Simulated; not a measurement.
# Monte Carlo simulation of the spins in CuF₂

CuF₂, monoclinic, space group P2₁/c (No. 14), a = 3.320 Å, b = 4.540 Å, c = 5.343 Å and β = 121.4°. Classical Heisenberg spins (576 of them), simulated by Monte Carlo with exchange couplings computed with PBE with a Hubbard term (U − J = 6.0 eV on Cu, a chosen value on which the result depends).

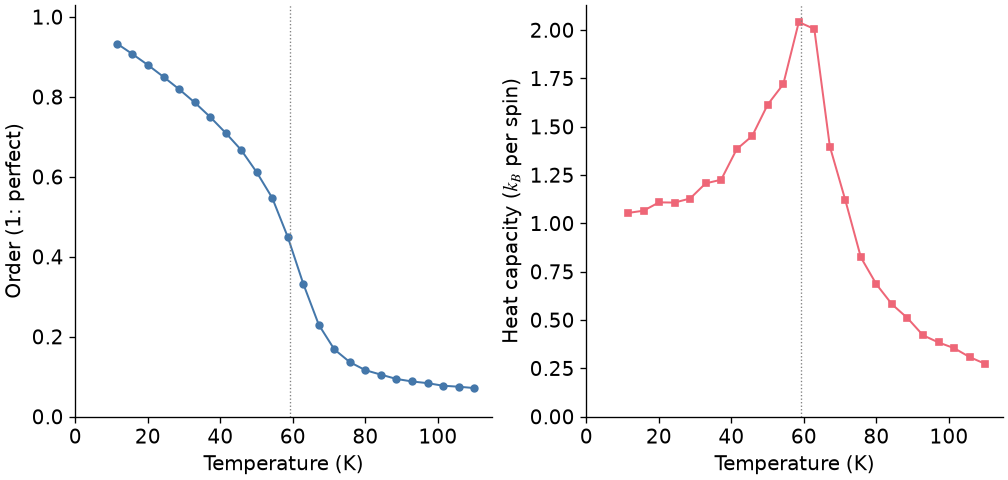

The heat capacity peaks near 59 K, where the antiferromagnetic order breaks down; the grid of temperatures makes this uncertain by some 4 K. Mean-field theory with the same couplings puts the transition at 95 K, about 60 % higher, because it leaves out the fluctuations of neighbouring spins. Couplings and temperature belong to the order that was computed; the real material may order differently. Above the peak a little order remains because the simulated piece of crystal is finite, and the scatter of the points is statistical. Towards low temperature the heat capacity tends to one k_B per spin, not to zero: the spins are classical vectors.

Run time: 12 min on 4 threads of Intel Xeon Platinum 8488C (Sapphire Rapids), shared host (SCF, exchange couplings and bands, from a saved state, PBE+U, spin-polarised, CuF2, 12 atoms, k-mesh 4×6×6, cutoff 420 eV). The earlier runs whose files it reads are not counted.
